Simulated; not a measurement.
# Electronic density of states of 1H-MoTe₂ trilayer

1H-MoTe₂ trilayer; a = 3.518 Å in the plane. Calculated with the PBEsol functional (a plane-wave cutoff of 420 eV and 12 × 12 × 1 k-points). The curves are smoothed (Gaussian, σ = 0.1 eV). Zero is the top of the valence band.

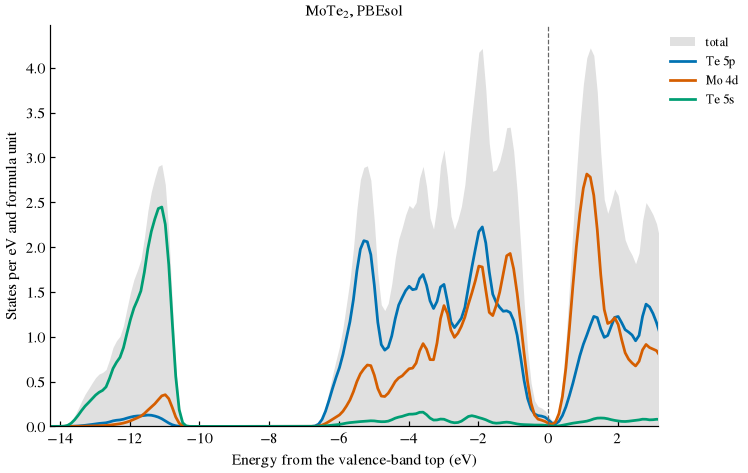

**Which shell gives the states between −13.7 and −10.6 eV, and how many electrons per formula unit do they hold?** Mainly Te 5s (80 %); 4 electrons.

**Which shell makes up most of the top of the valence band?** A mix of Mo 4d (55 %) and Te 5p (40 %), counted over the uppermost 1 eV.

**What are the lowest empty states made of?** Mostly Mo 4d (62 %) with Te 5p (30 %), counted over 1.5 eV from the edge.

**Where in the plot is the highest peak of filled states, and what makes it?** Near −1.9 eV; a mix of Te 5p (53 %) and Mo 4d (42 %).

PBEsol as a rule gives too small a gap. Spin–orbit coupling is left out; with Te it would split and shift some states.

The run (SCF, states at listed k-points, fields at the nuclei and DOS, PBEsol, Te2Mo, 9 atoms, k-mesh 12×12×1, cutoff 420 eV) took 72 s on 4 threads of Arm Neoverse V1, shared host.
